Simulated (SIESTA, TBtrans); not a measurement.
# point contact of two Au(111) tips, apexes (Au and Au) 2.8 Å apart as built, 3 x 3 cell: electron transport, first of a series, part 4 of 4

The experiment to be met: in break junctions of the monovalent metals, Au among them, the last plateau before tunnelling lies close to 1 G0 and is taken as a one-atom contact (Quantum properties of atomic-sized conductors (review, 2002), arXiv cond-mat/0208239). How does the conductance change along a series of junctions, the first being point contact of two Au(111) tips, apexes (Au and Au) 2.8 Å apart as built, 3 x 3 cell? The current runs along the third cell vector; the first and last atoms are layers of the leads.

SIESTA 5.4.2 and TBtrans 5.4.2; PBEsol, numerical atomic orbitals (SZP), PseudoDojo norm-conserving files converted to PSML; Green functions with half-infinite leads (the session's first sound run).

So far, transmission at the Fermi level: step 4 (transmission at zero bias, case apex distance 2.8 Å) 0.943; step 6 (another cell, case apex distance 2.95 Å) 0.939; step 8 (another cell, case apex distance 3.35 Å) 0.838; step 10 (another cell, case apex distance 3.85 Å) 0.542; step 12 (another cell, case apex distance 4.45 Å) 0.172.

## Step 14: T(E) at 0 V, case apex distance 5.15 Å

This step: PBEsol, numerical atomic orbitals (SZP), PseudoDojo norm-conserving files converted to PSML; Hamiltonian of the periodic cell between leads' self-energies (TBtrans 5.4.2).

File TBT.fdf:

```
TS.Voltage 0 eV
TBT.HS DEV.TSHS
%block TBT.k
  4 0 0 0.0
  0 4 0 0.0
  0 0 1 0.0
%endblock TBT.k
%block TBT.Contour.line
  from -1.02 eV to 1.02 eV
  delta 0.04 eV
  method mid-rule
%endblock TBT.Contour.line
TBT.T.Bulk true
TBT.DOS.Gf true
TBT.T.Eig 3
TBT.Elecs.Eta 0.0001 eV
%include DEV.fdf
```

Started as:

```bash
$ OMP_NUM_THREADS=1 mpirun -n 4 tbtrans TBT.fdf > s5.tbt0.out
```

The program printed:

```text
[set-up: chosen lines alone; mixer, timer, moment and ruler lines and repeats of a warning are left out throughout]
                           *  WELCOME TO TBtrans  *
reinit: Reading from file TBT.fdf
reinit: System Label: DEV
tbt: Number of transport k-points = 10
tbt: Electronic temperature (reference)             =  300.0000 K
tbt: No applied bias
tbt:           >> Electrodes <<
tbt: >> Left
tbt:   Chemical shift                               =    0.000000 eV
tbt:   Electronic temperature                       =  300.000000 K
[...]
tbt:   Electronic temperature                       =  300.000000 K
tbt:   Electrode self-energy imaginary Eta          =  0.1000E-03 eV
ts:              >> TBtrans contour <<
 Left principal cell is perfect!
 Right principal cell is perfect!
Region (17): [A]-device
  [ 28 -- 44 ]
  [ 1 -- 27 ]
  [ 28 -- 31 ]
  [ 45 -- 71 ]
  [ 33 -- 44 ]
Region (4): [TRI] device region
tbt: [memory] sum of electrode and sparse: 26.631 MB
tbt: Estimated file size of DEV.TBT.nc: 1.818 MB
[...]
Currents (ensure entire Fermi function window):
Left -> Right, V [V] / I [A]:  0.00000     V /  0.00000     A
Left -> Right, V [V] / P [W]:  0.00000     V /  0.00000     W
```

The job ended after 9.6 min (4 MPI ranks of Arm Neoverse V1, shared host; peak memory 0.39 GiB).

One spin. Table of transmission by energy, zero at the Fermi level:

| energy (eV) | transmission |
| --- | --- |
| -1.000 | 0.00404 |
| -0.840 | 0.00522 |
| -0.680 | 0.00891 |
| -0.600 | 0.0324 |
| -0.520 | 0.00828 |
| -0.400 | 0.00938 |
| -0.240 | 0.0125 |
| -0.080 | 0.0169 |
| 0.000 | 0.0196 |
| 0.080 | 0.0227 |
| 0.120 | 0.0234 |
| 0.240 | 0.0126 |
| 0.400 | 0.0151 |
| 0.520 | 0.0171 |
| 0.680 | 0.0197 |
| 0.840 | 0.0218 |
| 1.000 | 0.0226 |

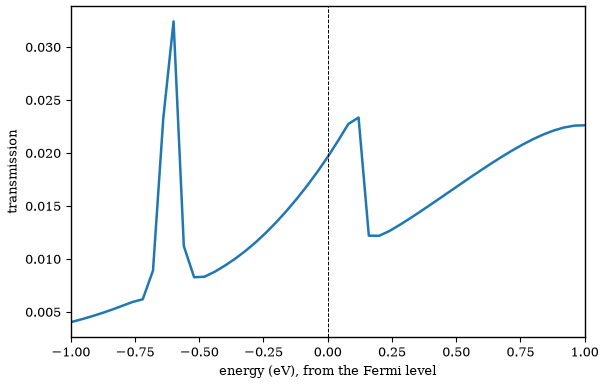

Transmission, plotted against energy.

The conductance is 0.0196 G0, 0.021 times that of the case apex distance 2.8 Å. At the Fermi level one eigenchannel carries it, with T = 0.020 (means over the transverse mesh). The thermopower is negative, since T(E) rises through the Fermi level.

## Step 15: The series together

The series side by side:

| case | conductance (G₀) |
| --- | --- |
| apex distance 2.8 Å | 0.9373 |
| apex distance 2.95 Å | 0.9340 |
| apex distance 3.35 Å | 0.8355 |
| apex distance 3.85 Å | 0.5419 |
| apex distance 4.45 Å | 0.1719 |
| apex distance 5.15 Å | 0.01961 |

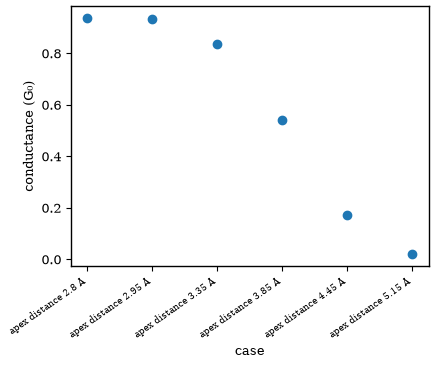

The series as plots.

The runs together. The transmission by energy, zero at the Fermi level:

| energy (eV) | apex distance 2.8 Å | apex distance 2.95 Å | apex distance 3.35 Å | apex distance 3.85 Å | apex distance 4.45 Å | apex distance 5.15 Å |
| --- | --- | --- | --- | --- | --- | --- |
| -1.000 | 0.775 | 0.663 | 0.392 | 0.168 | 0.0407 | 0.00404 |
| -0.920 | 0.803 | 0.697 | 0.426 | 0.186 | 0.0457 | 0.00458 |
| -0.800 | 0.839 | 0.747 | 0.482 | 0.219 | 0.0548 | 0.00558 |
| -0.720 | 0.836 | 0.758 | 0.526 | 0.248 | 0.0611 | 0.00620 |
| -0.600 | 0.845 | 0.769 | 0.532 | 0.277 | 0.125 | 0.0324 |
| -0.520 | 0.868 | 0.800 | 0.576 | 0.337 | 0.0821 | 0.00828 |
| -0.400 | 0.936 | 0.898 | 0.646 | 0.328 | 0.0885 | 0.00938 |
| -0.360 | 0.966 | 0.899 | 0.655 | 0.344 | 0.0941 | 0.0100 |
| -0.320 | 0.952 | 0.892 | 0.673 | 0.362 | 0.100 | 0.0108 |
| -0.200 | 0.948 | 0.915 | 0.740 | 0.425 | 0.123 | 0.0135 |
| -0.120 | 0.951 | 0.931 | 0.783 | 0.471 | 0.141 | 0.0157 |
| 0.000 | 0.943 | 0.939 | 0.838 | 0.542 | 0.172 | 0.0196 |
| 0.080 | 0.908 | 0.919 | 0.867 | 0.596 | 0.196 | 0.0227 |
| 0.120 | 0.790 | 0.813 | 0.840 | 0.648 | 0.207 | 0.0234 |
| 0.160 | 0.961 | 0.962 | 0.721 | 0.389 | 0.112 | 0.0122 |
| 0.200 | 0.883 | 0.811 | 0.622 | 0.369 | 0.111 | 0.0122 |
| 0.320 | 0.752 | 0.718 | 0.604 | 0.389 | 0.123 | 0.0138 |
| 0.400 | 0.757 | 0.725 | 0.619 | 0.409 | 0.133 | 0.0151 |
| 0.480 | 0.776 | 0.743 | 0.638 | 0.429 | 0.143 | 0.0165 |
| 0.600 | 0.819 | 0.782 | 0.672 | 0.460 | 0.158 | 0.0184 |
| 0.720 | 0.879 | 0.836 | 0.715 | 0.490 | 0.171 | 0.0203 |
| 0.800 | 0.926 | 0.881 | 0.749 | 0.511 | 0.179 | 0.0213 |
| 0.880 | 0.980 | 0.932 | 0.790 | 0.533 | 0.185 | 0.0221 |
| 1.000 | 1.06 | 1.02 | 0.864 | 0.568 | 0.191 | 0.0226 |

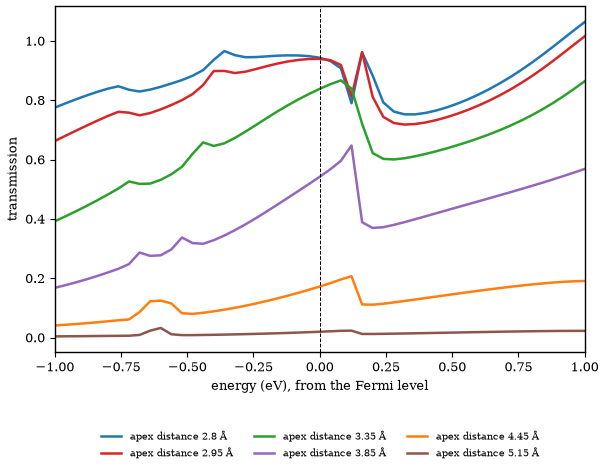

Transmission, plotted against energy.

## Step 16: Trend over the series

This step: conductance over a series of junctions (SIESTA post-processed).

The members are gathered to read the trend.

The conductance by apex distance:

| apex distance (Å) | conductance (G0 = 2e²/h, a cell) |
| --- | --- |
| 2.800 | 0.937 |
| 2.950 | 0.934 |
| 3.350 | 0.836 |
| 3.850 | 0.542 |
| 4.450 | 0.172 |
| 5.150 | 0.0196 |

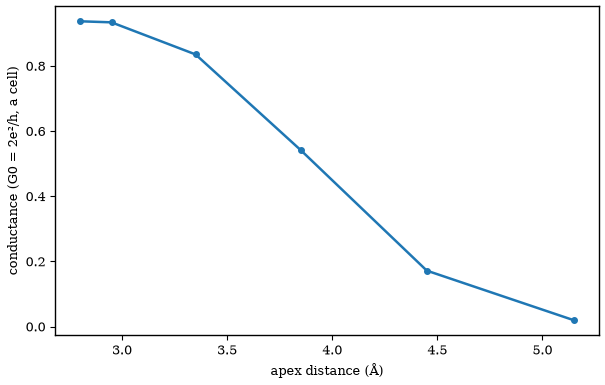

Conductance, plotted against apex distance.

## Step 17: Outcome

```yaml
conductance_apex_distance_2p8_a: 0.937 G₀
conductance_apex_distance_5p15_a: 0.0196 G₀
```

In words: The conductance goes from 0.937 to 0.0196 G0 as the apex distance goes from 2.8 to 5.15 Å; it stays within 3 % a step up to 2.95 and falls from there. Against the experiment, the case apex distance 2.95 Å gives 0.934 G0, which agrees. A histogram averages over many geometries, of which this is one. The geometry stands as built, unrelaxed; at zero bias the first case bears forces up to 2.5 eV/Å on atoms away from the electrode layers. The gap nears the reach of the confined orbitals, which cut the vacuum tails short, so tunnelling comes out too weak there. The lower face lies in the electrode layer itself, so the junction's own Hamiltonian is kept there and the leads enter by their self-energies alone. The transverse mesh and the energy step were not refined, so the conductance is not shown to be converged. Spin-orbit coupling is left out. Of the session's 19 records, 5 are not shown: repeated electrode runs and relaxations, cycles of the same form as earlier ones, some side tests of settings, or summaries that rest on unsound runs.

[Logs are printed without paths, hosts, clocks, repeated set-up lines and the standing remarks that a program may print on its own settings, such as how far it seeks lower states.]

[Hosts, paths, dates, database ids (printed as entryN), source tags and the programs' standing remarks are cut or masked in the printed files.]

[The hand estimate by Mott's formula is printed only where it lies within 25 % of the full integral.]
